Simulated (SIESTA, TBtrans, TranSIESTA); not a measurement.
# Green-function transport: 1,2-ethanediamine between two Au chains (relaxed at zero bias, lead layers held), part 2 of 4

The experiment to be met: break-junction conductances of alkanediamines with 2 to 8 carbon atoms on gold decay with β = 0.91 ± 0.03 per methylene group (Single-molecule circuits with well-defined molecular conductance (2006), arXiv cond-mat/0603281). A study of how the conductance of 1,2-ethanediamine between two Au chains (relaxed at zero bias, lead layers held) changes with the level of theory. The current runs along the third cell vector; the first and last atoms are layers of the leads.

SIESTA 5.4.2, TranSIESTA 5.4.2 and TBtrans 5.4.2; PBE, numerical atomic orbitals (DZP), PseudoDojo norm-conserving files converted to PSML; other levels are named step by step (the session's first sound run).

So far. Step 2 (Relaxation with the leads held): The path lists 18 of the run's 19 geometries; the energy of the last one is missing from the table. From the first geometry to the last the energy changes by -0.481 eV. Step 3 (Bulk run of the lead): SIESTA lists orbital radii in bohr. The longest on the lead's atoms, 6.13 bohr, is 3.24 Å, so two such orbitals overlap up to 6.49 Å; the nearest atoms of layers two apart are 10.40 Å apart.

**4. Self-consistent junction, 0 V, case PBE, DZP**

This step: PBE, numerical atomic orbitals (DZP), PseudoDojo norm-conserving files converted to PSML; open system by non-equilibrium Green functions (TranSIESTA 5.4.2).

System of this step: 1,2-ethanediamine between two Au chains as built, then relaxed. The cell holds 22 atoms: 10 Au, 2 N, 8 H and 2 C. Its edges and angles: a = 9.000 Å, b = 9.000 Å, c = 30.940 Å, α = 90.0°, β = 90.0°, γ = 90.0°. Regions: left electrode layer, 3 atoms (3 Au); scattering region, 16 atoms (4 Au, 2 N, 8 H and 2 C); right electrode layer, 3 atoms (3 Au). Vacuum lies along a and b. The structure's axis is c.

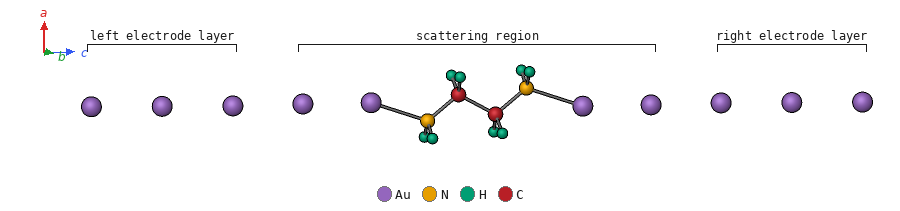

The cell of this step (gold purple, nitrogen orange, hydrogen teal, carbon red).

The scattering region is made self-consistent with the leads attached; the density comes from a contour in the complex plane, and the charge is free to flow in or out.

The input, DEV.fdf:

```
SystemLabel DEV
NumberOfAtoms 22
NumberOfSpecies 4
%block ChemicalSpeciesLabel
  1 79 Au
  2 7 N
  3 1 H
  4 6 C
%endblock ChemicalSpeciesLabel
LatticeConstant 1.0 Ang
%block LatticeVectors
  9.000000 0.000000 0.000000
  0.000000 9.000000 0.000000
  0.000000 0.000000 30.940187
%endblock LatticeVectors
AtomicCoordinatesFormat Ang
%block AtomicCoordinatesAndAtomicSpecies
  4.500000 4.500000 1.300000 1
  4.500000 4.500000 3.900000 1
  4.500000 4.500000 6.500000 1
  4.554877 4.500003 9.072276 1
  4.586018 4.500015 11.579699 1
  3.917009 4.500003 13.655447 2
  3.303219 5.333857 13.687058 3
  3.303234 3.666116 13.687064 3
  5.523392 5.394610 14.692150 3
  5.523386 3.605407 14.692166 3
  4.860540 4.500002 14.790513 4
  4.139443 4.500029 16.150005 4
  3.476625 3.605391 16.248240 3
  3.476639 5.394639 16.248245 3
  5.696651 3.666163 17.253535 3
  5.696685 5.333847 17.253515 3
  5.082980 4.499999 17.285160 2
  4.413942 4.500014 19.360898 1
  4.445693 4.499995 21.868205 1
  4.500000 4.500000 24.440187 1
  4.500000 4.500000 27.040187 1
  4.500000 4.500000 29.640187 1
%endblock AtomicCoordinatesAndAtomicSpecies
XC.Functional GGA
XC.Authors PBE
PAO.BasisSize DZP
PAO.EnergyShift 0.01 Ry
PAO.SplitNorm 0.15
Mesh.Cutoff 300 Ry
ElectronicTemperature 300 K
Spin non-polarized
MaxSCFIterations 200
SCF.MustConverge true
SCF.DM.Tolerance 0.002
SCF.H.Tolerance 0.03 eV
TS.SCF.DM.Tolerance 0.0001
TS.SCF.H.Tolerance 2.205e-04 Ry
SCF.Mixer.Method Pulay
SCF.Mixer.Weight 0.1
SCF.Mixer.History 10
WriteMullikenPop 1
%block kgrid.MonkhorstPack
  1 0 0 0.0
  0 1 0 0.0
  0 0 5 0.0
%endblock kgrid.MonkhorstPack
%block TS.Elecs
  Left
  Right
%endblock TS.Elecs
%block TS.Elec.Left
  HS ELEC.TSHS
  chemical-potential Left
  semi-inf-direction -A3
  electrode-position 1
  bulk true
  Eta 0.0001 eV
  Out-of-core true
  tbt.Out-of-core false
%endblock TS.Elec.Left
%block TS.Elec.Right
  HS ELEC.TSHS
  chemical-potential Right
  semi-inf-direction +A3
  electrode-position end -1
  bulk true
  Eta 0.0001 eV
  Out-of-core true
  tbt.Out-of-core false
%endblock TS.Elec.Right
%block TS.ChemPots
  Left
  Right
%endblock TS.ChemPots
%block TS.ChemPot.Left
  mu V/2
  contour.eq
    begin
      C-Left
      T-Left
    end
%endblock TS.ChemPot.Left
%block TS.Contour.C-Left
  part circle
  from -130.0 eV + V/2 to -10 kT + V/2
  points 40
  method g-legendre
%endblock TS.Contour.C-Left
%block TS.Contour.T-Left
  part tail
  from prev to inf
  points 10
  method g-fermi
%endblock TS.Contour.T-Left
%block TS.ChemPot.Right
  mu -V/2
  contour.eq
    begin
      C-Right
      T-Right
    end
%endblock TS.ChemPot.Right
%block TS.Contour.C-Right
  part circle
  from -130.0 eV - V/2 to -10 kT - V/2
  points 40
  method g-legendre
%endblock TS.Contour.C-Right
%block TS.Contour.T-Right
  part tail
  from prev to inf
  points 10
  method g-fermi
%endblock TS.Contour.T-Right
TS.Elecs.Neglect.Principal true
TS.Contours.Eq.Pole 2.5 eV
%block TS.Contours.nEq
  neq
%endblock TS.Contours.nEq
%block TS.Contour.nEq.neq
  part line
  from -|V|/2 - 5 kT to |V|/2 + 5 kT
  delta 0.02 eV
  method mid-rule
%endblock TS.Contour.nEq.neq
SaveElectrostaticPotential true
DM.UseSaveDM true
SolutionMethod transiesta
TS.Voltage 0 eV
TS.SCF.dQ.Converge false
TS.Contours.nEq.Eta 0.005 eV
```

Run with:

```sh
$ OMP_NUM_THREADS=1 mpirun -n 4 siesta DEV.fdf > dzp.scf0.out
```

The program printed:

```text
[set-up: chosen lines alone; mixer, timer, moment and ruler lines and repeats of a warning are left out throughout]
                           *  WELCOME TO SIESTA  *
reinit: Reading from file DEV.fdf
reinit: System Label: DEV
Semicore shell(s) with  8 electrons included in the valence for Au
# WARNING: This information might be incomplete!
siesta: System type = chain
initatomlists: Number of atoms, orbitals, and projectors:     22   282   322
redata: Spin configuration                          = none
redata: Mesh Cutoff                                 =   300.0000 Ry
redata: Max. number of SCF Iter                     =      200
Total number of electrons:   216.000000
siesta: k-grid: Number of k-points = 3
ts: Voltage                                         =    0.0000 Volts
ts: Electronic temperature                          =  300.000000 K
ts: Solution method                                 =    BTD
ts:           >> Electrodes <<
ts: >> Left
ts:   Semi-infinite direction for electrode         = negative wrt. E3
ts:   Chemical shift                                =    0.000000 eV
ts:   Electronic temperature                        =  300.000000 K
ts:   Bulk H, S in electrode region                 =    T
ts: >> Right
ts:   Semi-infinite direction for electrode         = positive wrt. E3
ts:   Chemical shift                                =    0.000000 eV
ts:   Electronic temperature                        =  300.000000 K
ts:   Bulk H, S in electrode region                 =    T
ts:            >> Residual contour <<
ts:    Number of poles                              =   16
ts:          >> Equilibrium contour <<
 Left principal cell is perfect!
 Right principal cell is perfect!
Attempting to read DM, EDM from TSDE file... Failed...
Attempting to read DM from file... Failed...
transiesta: Initialization run using siesta
InitMesh: MESH = 96 x 96 x 324 = 2985984
InitMesh: Mesh cutoff (required, used) =   300.000   303.072 Ry
[...]
iscf     Eharris(eV)        E_KS(eV)     FreeEng(eV)     dDmax    Ef(eV) dHmax(eV)
   scf:    1   -41147.994832   -41251.486993   -41251.490395  2.902666 -1.187270 20.422516
   scf:    2   -41296.835135   -41278.769719   -41278.817355  0.524756 -2.292384 21.905600
   scf:    3   -41294.581521   -41287.759941   -41287.824680  0.233552 -2.645506 14.158274
   scf:    4   -41312.132171   -41306.250609   -41306.285033  1.554605 -4.638637  9.844078
   scf:    5   -41307.935736   -41307.817048   -41307.831863  0.348531 -4.776052  6.795354
   scf:    6   -41309.417323   -41308.768168   -41308.773675  0.183345 -5.039143  3.016847
   scf:    7   -41309.194272   -41309.051632   -41309.060894  0.088510 -5.149539  0.973394
   scf:    8   -41309.026939   -41309.069071   -41309.099250  0.067259 -5.104789  0.476393
   scf:    9   -41309.110425   -41309.093357   -41309.117584  0.031778 -5.146112  0.238321
   scf:   10   -41309.106755   -41309.101177   -41309.121558  0.016289 -5.162958  0.145686
   scf:   11   -41309.104071   -41309.103127   -41309.122358  0.007164 -5.166869  0.055018
   scf:   12   -41309.101085   -41309.102203   -41309.122912  0.005219 -5.162075  0.051200
   scf:   13   -41309.100078   -41309.101242   -41309.123098  0.003755 -5.163755  0.021541
   scf:   14   -41309.101374   -41309.101311   -41309.123110  0.000812 -5.166053  0.018159
SCF Convergence by DM+H criterion
max |DM_out - DM_in|         :     0.0008124239
max |H_out - H_in|      (eV) :     0.0181587721
SCF cycle converged after 14 iterations
[...]
*  WELCOME TO TRANSIESTA  *
[...]
transiesta: Charge distribution, target =    216.00000
Total charge                  [Q]  :    216.00000
Device                        [D]  :    101.55174
Left                          [E1] :    56.60387
Left                 / device [C1] :     0.39148
Right                         [E2] :    56.60380
Right                / device [C2] :     0.39161
Other                         [O]  :      0.45749
Excess charge                [dQ]  :  5.68434E-14
ts-q:         D        E1        C1        E2        C2         dQ
ts-q:   101.703    56.604     0.417    56.604     0.417  0.202E+00
[...]
iscf     Eharris(eV)        E_KS(eV)     FreeEng(eV)     dDmax    Ef(eV) dHmax(eV)
ts-scf:    1   -48713.035511   -48710.130810   -48710.130810  0.076673 -5.166053  0.848280
ts-q:   101.618    56.604     0.411    56.604     0.411  0.105E+00
ts-scf:    2   -48708.468653   -48709.346824   -48709.346824  0.026471 -5.166053  0.459346
ts-q:   101.602    56.604     0.405    56.604     0.405  0.769E-01
ts-scf:    3   -48708.505363   -48708.939067   -48708.939067  0.012840 -5.166053  0.266771
ts-q:   101.597    56.604     0.397    56.604     0.397  0.570E-01
ts-scf:    4   -48708.092281   -48708.525083   -48708.525083  0.010476 -5.166053  0.081626
ts-q:   101.592    56.604     0.394    56.604     0.394  0.453E-01
ts-scf:    5   -48708.080419   -48708.307996   -48708.307996  0.005166 -5.166053  0.021181
ts-q:   101.598    56.604     0.393    56.604     0.393  0.502E-01
ts-scf:    6   -48708.323657   -48708.313794   -48708.313794  0.002198 -5.166053  0.030855
ts-q:   101.596    56.604     0.394    56.604     0.394  0.480E-01
ts-scf:    7   -48708.281291   -48708.298471   -48708.298471  0.000692 -5.166053  0.005745
ts-q:   101.594    56.604     0.394    56.604     0.394  0.464E-01
ts-scf:    8   -48708.294943   -48708.297384   -48708.297384  0.000794 -5.166053  0.014495
ts-q:   101.595    56.604     0.394    56.604     0.394  0.474E-01
ts-scf:    9   -48708.297258   -48708.296905   -48708.296905  0.000559 -5.166053  0.004204
ts-q:   101.596    56.604     0.393    56.604     0.393  0.479E-01
ts-scf:   10   -48708.293190   -48708.294824   -48708.294824  0.000470 -5.166053  0.002504
ts-q:   101.596    56.604     0.393    56.604     0.393  0.481E-01
ts-scf:   11   -48708.298226   -48708.296462   -48708.296462  0.000073 -5.166053  0.002988
SCF Convergence by DM+H criterion
max |DM_out - DM_in|         :     0.0000727021
max |H_out - H_in|      (eV) :     0.0029883154
     Q(TS) - Q(dev)          :     0.0480822600
SCF cycle converged after 11 iterations
[...]
siesta: E_KS(eV) =           -41310.1007
[...]
Max    1.080875    constrained
[...]
Max    1.080875    constrained
[...]
transiesta: Charge distribution, target =    216.00000
Total charge                  [Q]  :    216.04808
Device                        [D]  :    101.59599
Left                          [E1] :    56.60387
Left                 / device [C1] :     0.39347
Right                         [E2] :    56.60380
Right                / device [C2] :     0.39346
Other                         [O]  :      0.45749
Excess charge                [dQ]  :  4.80823E-02
[...]
siesta: Final energy (eV):
siesta:  Band Struct. =   -6883.964793
siesta:       Kinetic =   12380.022081
siesta:       Hartree =   30345.737377
siesta:         Edftu =       0.000000
siesta:       Eso     =       0.000000
siesta:    Ext. field =       0.000000
siesta:         Exch. =   -7018.413469
siesta:         Corr. =    -430.142569
siesta:     Bulk bias =       0.000000
siesta:   Exch.-corr. =   -7448.556037
siesta:  Ion-electron =  -74458.450350
siesta:       Ion-ion =   -2128.853722
siesta:       Ekinion =       0.000000
siesta: D3 dispersion =       0.000000
siesta:         Total =  -41310.100650
ts:         E-dN  =       0.000000
ts:     Band Stru =   -3029.076310
ts:       Kinetic =    5385.849162
ts:      Ion-elec =  -74862.473241
ts:         Total =  -48708.296462
siesta:         Fermi =      -5.166053
siesta: Atomic forces (eV/Ang):
siesta:      1   -0.023231   -0.000005   -0.198142
siesta:      2    0.016200    0.000006    0.345512
siesta:      3    0.051811    0.000006    0.498824
siesta:      4    0.015487   -0.000009   -1.074973
siesta:      5   -0.053268   -0.000012   -0.005714
siesta:      6   -0.034996   -0.000685   -0.040059
siesta:      7   -0.044899   -0.004501   -0.003210
siesta:      8   -0.044523    0.005095   -0.003302
siesta:      9   -0.021574    0.016423   -0.030773
siesta:     10   -0.021372   -0.016808   -0.030793
siesta:     11   -0.009430    0.000633   -0.023190
siesta:     12    0.011503   -0.001131    0.023726
siesta:     13    0.021241   -0.016357    0.031250
siesta:     14    0.020838    0.017140    0.031342
siesta:     15    0.047034    0.002078    0.003282
siesta:     16    0.046404   -0.003086    0.003458
siesta:     17    0.029627    0.001201    0.038207
siesta:     18    0.052819    0.000008    0.004164
siesta:     19   -0.013529   -0.000036    1.080875
siesta:     20   -0.053122    0.000020   -0.503132
siesta:     21   -0.016395    0.000004   -0.345896
siesta:     22    0.023563   -0.000007    0.198055
siesta: ----------------------------------------
siesta:    Tot    0.000187   -0.000021   -0.000490
[...]
WARNING: BASIS_ENTHALPY and BASIS_HARRIS_ENTHALPY files are deprecated. They will be removed in future releases.
[...]
Mulliken Atomic Populations:
Atom #   charge [q] valence [e]  Species
     1    -0.012048   19.012048  Au
     2    -0.013255   19.013255  Au
     3    -0.004046   19.004046  Au
     4    -0.167497   19.167497  Au
     5    -0.038704   19.038704  Au
     6     0.335088    4.664912  N
     7    -0.086012    1.086012  H
     8    -0.086006    1.086006  H
     9    -0.157540    1.157540  H
    10    -0.157540    1.157540  H
    11     0.363489    3.636511  C
    12     0.363533    3.636467  C
    13    -0.157543    1.157543  H
    14    -0.157545    1.157545  H
    15    -0.086039    1.086039  H
    16    -0.086031    1.086031  H
    17     0.335118    4.664882  N
    18    -0.038676   19.038676  Au
    19    -0.167549   19.167549  Au
    20    -0.004062   19.004062  Au
    21    -0.013286   19.013286  Au
    22    -0.011931   19.011931  Au
--------------------
 Total    -0.048082
[...]
dhscf: Vacuum level (max, mean) =    0.100283   -0.655538 eV
[...]
Job completed
Job completed
```

The job ended after 19 s (4 MPI ranks of Intel Xeon 6975P-C (Granite Rapids), shared host; peak memory 1.2 GiB).

This step gave:

```yaml
orbitals: 282
excess_charge_of_the_open_region: 0.0481 e
```

The open region is not held to a fixed charge; it ends 0.048 electron over neutrality, which can shift levels.

**5. T(E) at 0 V, case PBE, DZP**

This step: PBE, numerical atomic orbitals (DZP), PseudoDojo norm-conserving files converted to PSML; open system by non-equilibrium Green functions (TBtrans 5.4.2).

T(E) comes from the Green function of the saved Hamiltonian with both leads attached, energy by energy.

The input, TBT.fdf:

```
TS.Voltage 0 eV
%block TBT.k
  1 0 0 0.0
  0 1 0 0.0
  0 0 1 0.0
%endblock TBT.k
%block TBT.Contour.line
  from -2.0125 eV to 2.0125 eV
  delta 0.025 eV
  method mid-rule
%endblock TBT.Contour.line
TBT.T.Bulk true
TBT.DOS.Gf true
TBT.T.Eig 3
TBT.Elecs.Eta 0.0001 eV
TBT.DOS.A true
TBT.Current.Orb true
%include DEV.fdf
```

Run with:

```sh
$ OMP_NUM_THREADS=1 mpirun -n 4 tbtrans TBT.fdf > dzp.tbt0.out
```

The program printed:

```text
[set-up: chosen lines alone; mixer, timer, moment and ruler lines and repeats of a warning are left out throughout]
                           *  WELCOME TO TBtrans  *
reinit: Reading from file TBT.fdf
reinit: System Label: DEV
tbt: Number of transport k-points = 1
tbt: Electronic temperature (reference)             =  300.0000 K
tbt: No applied bias
tbt:           >> Electrodes <<
tbt: >> Left
tbt:   Chemical shift                               =    0.000000 eV
tbt:   Electronic temperature                       =  300.000000 K
tbt:   Electrode self-energy imaginary Eta          =  0.1000E-03 eV
tbt: >> Right
tbt:   Chemical shift                               =    0.000000 eV
tbt:   Electronic temperature                       =  300.000000 K
tbt:   Electrode self-energy imaginary Eta          =  0.1000E-03 eV
ts:              >> TBtrans contour <<
 Left principal cell is perfect!
 Right principal cell is perfect!
Region (16): [A]-device
  [ 4 -- 19 ]
  [ 1 -- 3 ]
  [ 4 -- 5 ]
  [ 20 -- 22 ]
  [ 18 -- 19 ]
Region (4): [TRI] device region
tbt: [memory] sum of electrode and sparse: 1.360 MB
tbt: Estimated file size of DEV.TBT.nc: 11.980 MB
[...]
Currents (ensure entire Fermi function window):
Left -> Right, V [V] / I [A]:  0.00000     V /  0.00000     A
Left -> Right, V [V] / P [W]:  0.00000     V /  0.00000     W
```

It took 1.7 s on 4 MPI ranks; peak memory 0.22 GiB.

This step gave:

| Property | Result |
| --- | --- |
| transmission at the Fermi level | 0.03749 |
| open channels of the lead | 0.9996 |
| conductance | 0.04020 G₀ |
| thermopower | 24.95 μV/K |

One spin. The transmission by energy, zero at the Fermi level:

| energy (eV) | transmission |
| --- | --- |
| -2.000 | 0.0924 |
| -1.925 | 0.818 |
| -1.800 | 0.0493 |
| -1.600 | 0.00882 |
| -1.400 | 0.0145 |
| -1.200 | 0.0320 |
| -1.000 | 0.0565 |
| -0.800 | 0.0401 |
| -0.600 | 0.0345 |
| -0.400 | 0.0331 |
| -0.200 | 0.0328 |
| 0.000 | 0.0375 |
| 0.200 | 0.0241 |
| 0.400 | 0.0192 |
| 0.600 | 0.0166 |
| 0.800 | 0.0150 |
| 1.000 | 0.0141 |
| 1.200 | 0.0136 |
| 1.400 | 0.0135 |
| 1.600 | 0.0137 |
| 1.800 | 0.0144 |
| 2.000 | 0.0156 |

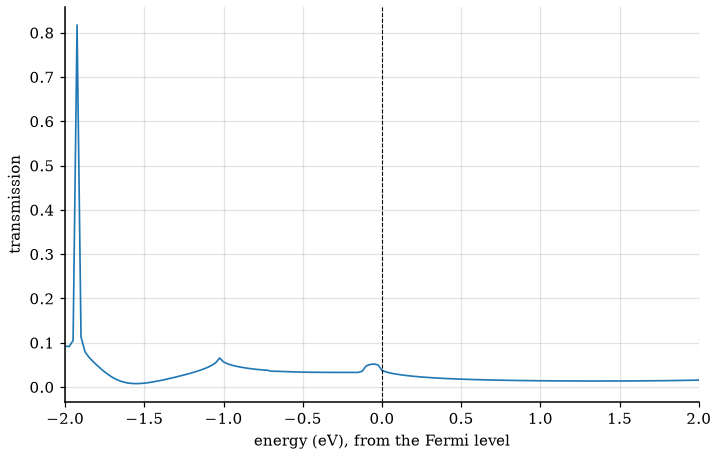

Transmission, plotted against energy.

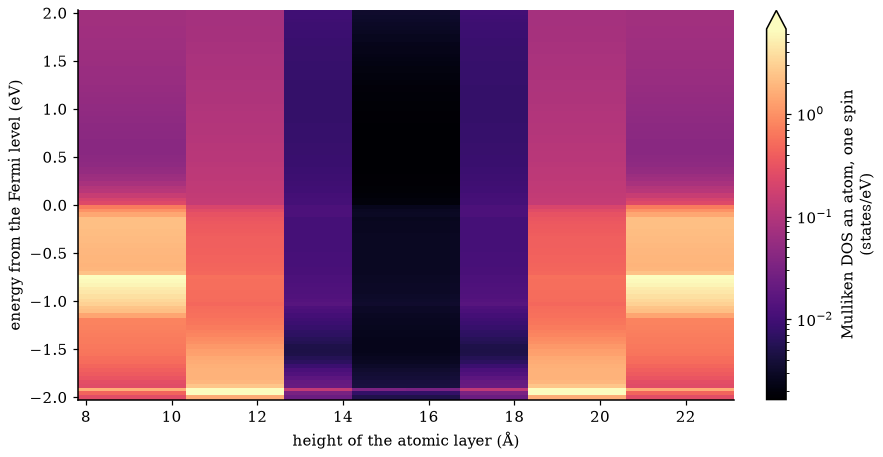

Mulliken DOS an atom, one spin over height of the atomic layer and energy from the Fermi level.

One spin. Table of open channels of the lead by energy, zero at the Fermi level:

| energy (eV) | open channels of the lead |
| --- | --- |
| -2.000 | 3.00 |
| -1.800 | 3.00 |
| -1.600 | 3.00 |
| -1.400 | 3.00 |
| -1.200 | 3.00 |
| -1.000 | 5.99 |
| -0.800 | 5.99 |
| -0.600 | 4.00 |
| -0.400 | 4.00 |
| -0.200 | 4.00 |
| 0.000 | 1.000 |
| 0.200 | 1.000 |
| 0.400 | 1.000 |
| 0.600 | 1.000 |
| 0.800 | 1.000 |
| 1.000 | 1.000 |
| 1.200 | 1.000 |
| 1.400 | 1.000 |
| 1.600 | 1.000 |
| 1.800 | 1.000 |
| 2.000 | 1.000 |

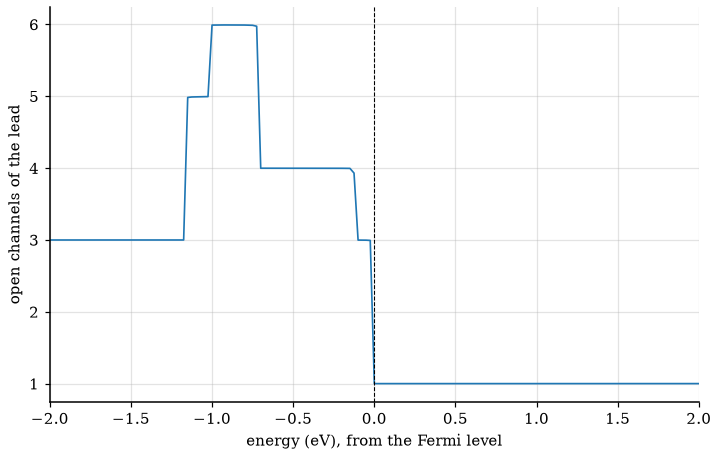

Open channels of the lead, plotted against energy.

Eigenchannel transmission against energy, zero at the Fermi level:

| energy (eV) | channel 1 | channel 2 | channel 3 |
| --- | --- | --- | --- |
| -2.000 | 0.0916 | 7.0e-4 | 1.2e-4 |
| -1.500 | 0.00758 | 0.00110 | 1.8e-8 |
| -1.000 | 0.0564 | 5.8e-5 | 4.3e-5 |
| -0.500 | 0.0334 | 1.0e-4 | 7.4e-5 |
| 0.000 | 0.0375 | 9.9e-12 | 5.0e-12 |
| 0.500 | 0.0177 | 1.3e-14 | 2.6e-15 |
| 1.000 | 0.0141 | 1.3e-15 | 1.5e-16 |
| 1.500 | 0.0135 | 4.4e-16 | 2.4e-17 |
| 2.000 | 0.0156 | 3.3e-16 | 2.8e-17 |

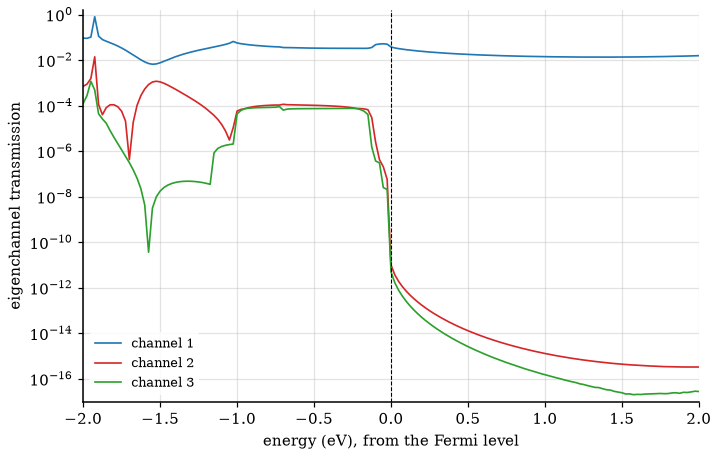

Eigenchannel transmission, plotted against energy.

The conductance is 0.0402 G0. The thermopower is positive, since T(E) falls through the Fermi level. By hand: With G0 = 2e²/h = 77.48 µS, G = 0.0402 × 77.48 µS = 3.11 µS, a resistance of 321 kΩ.

**6. Self-consistent junction, 0 V, case basis TZP, energy shift 0.002 Ry**

This step: PBE, numerical atomic orbitals (TZP), PseudoDojo norm-conserving files converted to PSML; open system by non-equilibrium Green functions (TranSIESTA 5.4.2).

Changed here: basis TZP, energy shift 0.002 Ry. A smaller basis is cheaper as a rule and a larger one more complete; the conductance shows what that is worth. The electrode was run again at this level first.

DEV.fdf: that of step 4 with these lines changed.

```diff
@@ -42,4 +42,4 @@
 XC.Authors PBE
-PAO.BasisSize DZP
-PAO.EnergyShift 0.01 Ry
+PAO.BasisSize TZP
+PAO.EnergyShift 0.002 Ry
 PAO.SplitNorm 0.15
```

Run with:

```sh
$ OMP_NUM_THREADS=1 mpirun -n 4 siesta DEV.fdf > long.scf0.out
```

The program printed:

```text
[...]
initatomlists: Number of atoms, orbitals, and projectors:     22   366   322
siesta: k-grid: Number of k-points = 3
ts: Voltage                                         =    0.0000 Volts
Attempting to read DM, EDM from TSDE file... Failed...
Attempting to read DM from file... Failed...
InitMesh: MESH = 96 x 96 x 324 = 2985984
[...]
iscf     Eharris(eV)        E_KS(eV)     FreeEng(eV)     dDmax    Ef(eV) dHmax(eV)
[...]
ts-scf:   11   -48699.043991   -48698.932689   -48698.932689  0.002572 -5.990930  0.005103
[...]
ts-q:   101.642    56.581     0.386    56.581     0.386  0.690E-01
ts-scf:   14   -48698.927721   -48698.928845   -48698.928845  0.000043 -5.990930  0.000079
[...]
SCF Convergence by DM+H criterion
max |DM_out - DM_in|         :     0.0000434065
max |H_out - H_in|      (eV) :     0.0000785135
     Q(TS) - Q(dev)          :     0.0689559109
SCF cycle converged after 14 iterations
Total charge                  [Q]  :    216.06896
Excess charge                [dQ]  :  6.89559E-02
siesta:         Total =  -41325.288012
siesta:         Fermi =      -5.990930
dhscf: Vacuum level (max, mean) =    0.062832   -0.609748 eV
Job completed
```

Run time: 30 s. Hardware: 4 MPI ranks; peak memory 1.4 GiB.

The open region is not held to a fixed charge; it ends 0.069 electron over neutrality, which can shift levels.

(Part 2 of 4 ends here.)

[Logs are printed without paths, hosts, clocks, repeated set-up lines and the standing remarks that a program may print on its own settings, such as how far it seeks lower states.]

[Hosts, paths, dates, database ids (printed as entryN), source tags and the programs' standing remarks are cut or masked in the printed files.]

[The hand estimate by Mott's formula is printed only where it lies within 25 % of the full integral.]
